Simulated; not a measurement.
Field-gradient calculation of AlP

System: AlP (2 atoms in the cell).
Method: DFT, PBEsol, plane-wave PAW, default files, scalar-relativistic, frozen cores, no spin polarisation.

It belongs to a series of runs on one base structure; here: functional PBEsol at the relaxed positions. Figures and captions count atoms from 1; the log counts them from 0 in places.

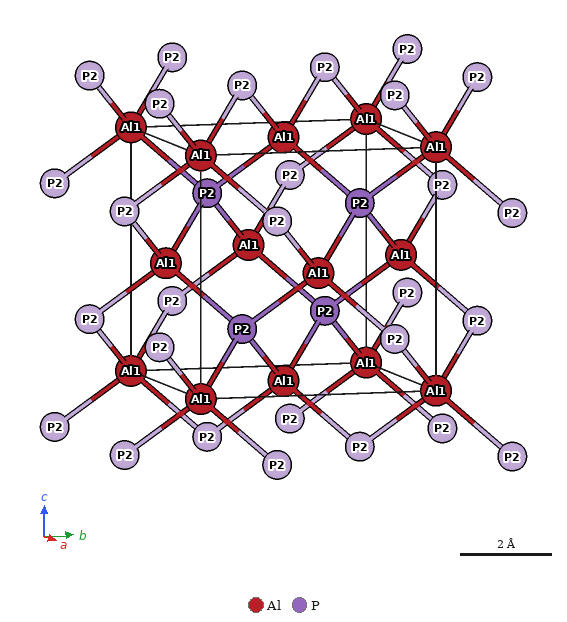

Fig. 1: The input geometry (ball-and-stick view of the cell 4 times as large as that of the calculation, set on its symmetry axes, seen slightly off an axis; neighbours outside the cell are drawn fainter; atoms are numbered from 1 in the order of the input).

**Input file**
```yaml
crystal:
  lattice:
    - [0.0, 2.71, 2.71]
    - [2.71, 0.0, 2.71]
    - [2.71, 2.71, 0.0]
  atoms:
    - { symbol: Al, position: [0.0, 0.0, 0.0] }
    - { symbol: P, position: [0.25, 0.25, 0.25] }
kpoints:
  mp_grid: { grid: [14, 14, 14] }
scf:
  occupations: { method: fermi_dirac, width: 0.02 }
hamiltonian:
  xc: pbesol
  pseudopotentials: { kind: paw, frozen_core: stored }
output:
  forces: true
  stress: true
  populations: true
  efg: { quadrupole_moments_barn: { Al: 0.1466 } }
```

Machine: 1 thread of Intel Xeon @ 2.50GHz (Skylake/Cascade Lake), 189 GiB of memory available, shared host.

Launched with:
```bash
dft run input.yaml --threads 1 --pin off --max-ram 3072MiB --backend cpu --events-out ev --progress --plain --runs-dir out
```

**What the program printed**
```
Warning: [file] the record states the generating functional pbe (its physics header spells it `PBE`), which answers neither for hamiltonian.xc's functional nor for the pbesol family's, and the run keeps its frozen core as the file was made (hamiltonian.pseudopotentials.frozen_core says where one is remade) — results may be inconsistent (PPs are generated against a specific XC)
Warning: [file] the record states the generating functional pbe (its physics header spells it `PBE`), which answers neither for hamiltonian.xc's functional nor for the pbesol family's, and the run keeps its frozen core as the file was made (hamiltonian.pseudopotentials.frozen_core says where one is remade) — results may be inconsistent (PPs are generated against a specific XC)
Engine: dft, x86_64-unknown-linux-gnu
Pseudopotentials: kind: paw
Pseudopotential: Al, paw, valence charge 3, recommended cutoff 420 eV (normal), Al.paw
Pseudopotential: P, paw, valence charge 5, recommended cutoff 420 eV (normal), P.paw
Functional definition: PBEsol
  exchange = pbesol_x
  correlation = pbesol_c
Crystal: 2 atoms, lattice volume = 39.805 Å³
Basis set: ecut = 420 eV, 749 PW (Γ), exchange–correlation on 54×54×54 points (8 copies of the dense FFT grid, shifted against one another)
Bands: 8, of which v1, the nominal top of the filled ones, is band 4 counted from 1 (3 counted from 0)
Symmetry: 24 space group operations
Space group: F-43m (ITA 216), of the structure as read, at distance tolerance 3.4e-5 Å
k-points: 104 of 2744 (time reversal used)
Non-local potential: Al, projectors of the file, l = 0: 2, l = 1: 2, l = 2: 1
Non-local potential: P, projectors of the file, l = 0: 2, l = 1: 2, l = 2: 2
PAW form: soft (Blöchl's): semilocal exchange-correlation on the pseudo side does not see the compensation charge
PAW frozen core: Al, as the file was generated: the input asks for it (`frozen_core: stored`)
PAW frozen core: P, as the file was generated: the input asks for it (`frozen_core: stored`)
PAW one-centre angular grid: Al, 110 points (default); XC on 64 Gauss nodes
PAW one-centre angular grid: P, 110 points (default); XC on 64 Gauss nodes
Initial density: superposition of atomic densities (neutral atoms: chi_scale 0, normalization atom), corrected by the library's trained network
Initial wavefunctions: pseudopotential atomic-orbital guess
Functional: x = pbesol(κ = 0.804, μ = 0.12345679012345678), c = pbesol(β = 0.046)
SCF iter   1: F=—  HF=-1265.723696 eV  |F-HF|=—  |Δ(HF+E_count)|=         —  Δρ=3.69e-3  dr2=9.51e-3  ethr=1.77e-3  ⟨swp⟩=6.4  Hψ=8074  notcnv=0
preconditioner: auto → none  [insulator: Δε(μ)=1.335 eV  Ē_g=9.996 eV  σ=0.020 eV  W_gap=1.00  n_scr=8 (ndim 8)  ℏωp=16.6 eV  f_vac=0.000  D(μ)=0.00/eV (n_scr^D=0)  ε∞_Penn≈3.8]
SCF iter   2: F=—  HF=-1265.721005 eV  |F-HF|=—  |Δ(HF+E_count)|=   2.69e-3  Δρ=1.01e-3  dr2=4.32e-4  ethr=1.19e-4  ⟨swp⟩=2.9  Hψ=2389  notcnv=0
SCF iter   3: F=—  HF=-1265.720997 eV  |F-HF|=—  |Δ(HF+E_count)|=   7.66e-6  Δρ=3.71e-4  dr2=5.44e-5  ethr=5.40e-6  ⟨swp⟩=1.8  Hψ=1006  notcnv=0
SCF iter   4: F=—  HF=-1265.721000 eV  |F-HF|=—  |Δ(HF+E_count)|=   2.74e-6  Δρ=5.36e-5  dr2=6.53e-7  ethr=6.80e-7  ⟨swp⟩=2.3  Hψ=1226  notcnv=0
iter 5 did not close the SCF: its close was put off for the readings that it lacked (scf_convergence_deferred on its scf_iter line)
SCF iter   5: F=-1265.721000 eV  HF=-1265.721000 eV  |F-HF|=6.12e-10  |Δ(HF+E_count)|=   4.35e-7  Δρ=3.29e-6  dr2=3.64e-9  ethr=8.17e-9  ⟨swp⟩=2.4  Hψ=1230  notcnv=0
SCF iter   6: F=-1265.721000 eV  HF=-1265.721000 eV  |F-HF|=7.82e-11  |Δ(HF+E_count)|=   2.21e-9  Δρ=4.78e-7  dr2=1.34e-10  ethr=4.55e-11  ⟨swp⟩=3.4  Hψ=4471  notcnv=0
SCF 1 converged in 6 iterations: F = -1265.721000 eV  dr2 = 1.34e-10
  greatest PAW one-centre occupation: 0.780 electrons in one spin orbital (limit 2), on the P atom at site 1 (counted from 0), in its partial waves of l = 0
```

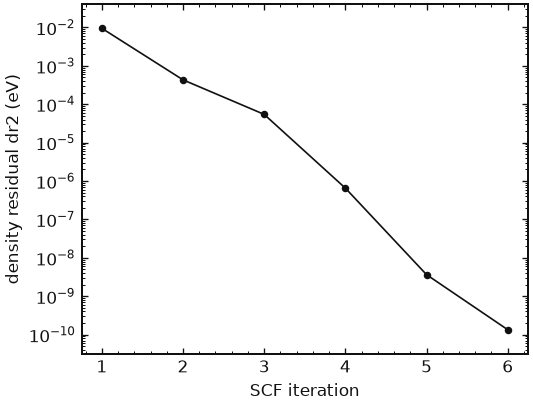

Fig. 2: Convergence of the self-consistent field: density residual dr2 against the SCF iteration. The residual falls at every step.

```
SCF converged after 6 iterations
Free energy (F): -1265.721000 eV
Harris-Foulkes:  -1265.721000 eV  (|F-HF|=7.82e-11)
Internal energy: -1265.721000 eV  (E = F + TS)
E sigma→0 (E₀):  -1265.721000 eV
Fermi energy:    5.916617 eV
--- Per-component energies (eV) ---
  E_band       = 5.570143
  E_kinetic    = 94.274796
  E_local      = -79.919325  (includes V_loc(G=0)·N_el)
  E_nonlocal   = 44.840204
  E_hartree    = 24.156085
  E_xc         = -100.853376
  E_vxc        = -90.407719  (∫ρ·V_xc dr)
  E_paw        = -1009.186082  (= ΣΔE_a)
  E_vpaw       = -11.529889  (= ΣTr[D̂ρ^β])
  E_aug_tail   = 0.000001  (compensation charges beyond the density's cutoff)
  E_ewald      = -239.033304
  E_smearing   = -0.000000  (= −TS)
  E_closure    = 0.000000  (closes the sum)
  Σ components = -1265.721000   (vs F -1265.721000, Δ=0.00e0)
--- Forces (eV/Å), atoms counted from 1 ---
  atom   1  Al     0.00000000    -0.00000000    -0.00000000
  atom   2  P     -0.00000000     0.00000000     0.00000000
  max |Σ_I F_I| component: 1.30e-16 eV/Å
--- Stress (GPa, compression-positive) ---
        2.672243       0.000000       0.000000
       -0.000000       2.672243       0.000000
       -0.000000       0.000000       2.672243
  P = ⅓ Tr σ = 2.6722 GPa (26.722 kbar)
--- PAW observables at the nuclei: V_zz in 10²¹ V/m², potentials from the cell's mean, atoms counted from 1 ---
  atom   1  Al V_zz =    +0.000000   η = 0.0000   by run symmetry: forbidden   C_q = +0.0000 MHz
            electrostatic potential = -1227.277417 V   contact ρ = none
  atom   2  P  V_zz =    +0.000000   η = 0.0000   by run symmetry: forbidden
            electrostatic potential = -1493.598292 V   contact ρ = none
--- Band table (eV; the first three rows and the last of 104) ---
  k-point 0: bands = ["-6.4386", "5.2122", "5.2122", "5.2122", "8.6025", "9.7477", "9.7477", "9.7477"]
  k-point 1: bands = ["-6.3800", "4.7206", "5.1583", "5.1583", "8.8837", "9.8474", "9.8541", "9.8541"]
  k-point 2: bands = ["-6.2072", "3.6844", "5.0198", "5.0198", "8.9326", "10.1048", "10.1048", "10.5689"]
  k-point 103: bands = ["-3.9426", "0.1904", "1.9654", "2.3090", "9.1590", "10.4423", "11.8927", "12.0696"]
--- Löwdin populations: 2 sites ---
  site symbol       q [e]
     0     Al      2.6169
     1      P      5.3239
  spilling = 0.007407 (of n_electrons = 8.000000)
```

**File populations.tsv**
```
# site	symbol	l	j	q
# orbitals = lowdin
# n_electrons = 8.000000
# spilling = 0.007407
0	Al	0_3S	-	0.837962
0	Al	1_3P	-	1.778917
1	P	0_3S	-	1.322203
1	P	1_3P	-	4.001664
```

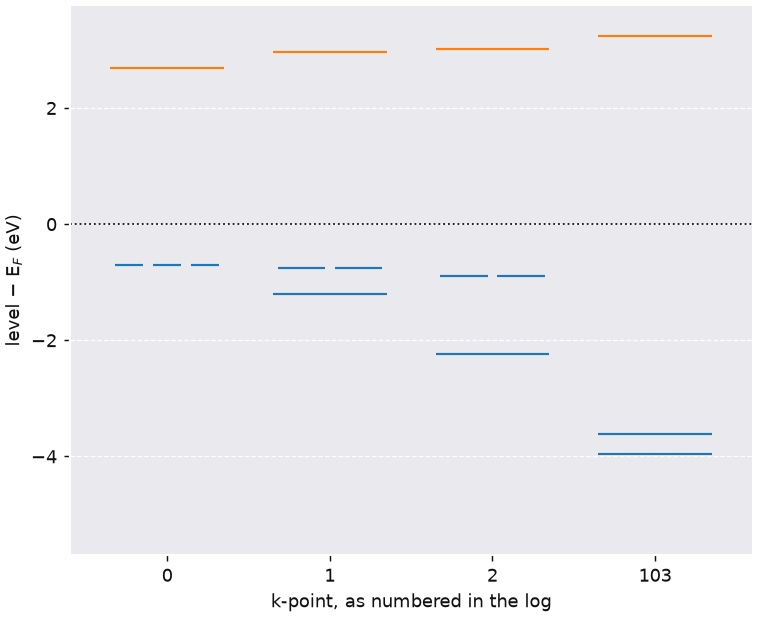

Fig. 3: Kohn–Sham levels near the Fermi level (dotted) at the few k-points that the log prints; levels within 0.02 eV of each other stand side by side. Among these points the highest filled and lowest empty levels are 3.39 eV apart; the gap on the full mesh, 1.39 eV, has an edge at a point that isn't printed.

**Key numbers**

```json
{"quantity": "outcome", "value": "converged"}
{"quantity": "space group (tolerance 0.01 Å)", "value": "F-43m (216)"}
{"quantity": "electrons treated", "value": "8"}
{"quantity": "free energy", "value": "−1265.7210 eV"}
{"quantity": "Fermi energy", "value": "5.917 eV"}
{"quantity": "gap on the k-point mesh", "value": "1.39 eV"}
{"quantity": "pressure", "value": "2.67 GPa"}
{"quantity": "field gradient V_zz (10²¹ V/m²)", "value": "zero at all sites"}
{"quantity": "largest force (length of the vector), held atoms and coordinates included", "value": "under 0.001 eV/Å"}
{"quantity": "wall time", "value": "16 s"}
{"quantity": "peak memory", "value": "0.36 GiB"}
```

**Remarks**

The program warns: the PAW datasets were made with another functional.
